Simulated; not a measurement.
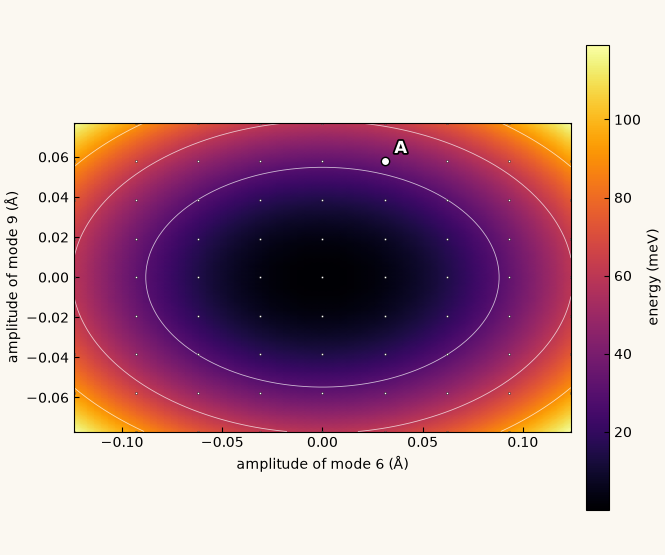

HfCd (P4/nmm, No. 129; 4 atoms in the cell). The energy is mapped over two normal modes frozen in (zone-centre modes of the 4-atom cell of this scan). The first coordinate is: amplitude of mode 6 (76 cm⁻¹), largest displacement; the second: amplitude of mode 9 (109 cm⁻¹), largest displacement. Nothing is relaxed (the cell and all other modes fixed). Grid: 9 × 9 points; 25 points were computed and 56 follow by symmetry. Points are written as (first, second). All energies are given in meV per cell relative to the lowest grid point. Level of theory: DFT PBEsol, scalar-relativistic, plane waves, PAW. Settings: cutoff 420 eV, k-mesh 14×14×6 in the order of the run's cell vectors, gaussian smearing 0.15 eV, no spin polarisation.

The picture shows a smooth colour map with a few white contour lines, dots at the grid points, the point A. Between grid points the surface is interpolated.

**Is A at rest? If not, where is it pushed?**

A, at (0.031 Å, 0.058 Å), is not a stationary point. The computed force is 240 meV for each Å towards smaller values of the first coordinate and 1100 meV for each Å towards smaller values of the second coordinate.

The run behind this (4 atoms in its input) took 25 min (wall time) on 4 threads of Arm Neoverse N1. The command was `dft run input.yaml --threads 4 --pin off --max-ram 8192MiB --backend cpu --events-out ev --progress --plain --runs-dir out`. The host was shared with other jobs. The program was a development build.
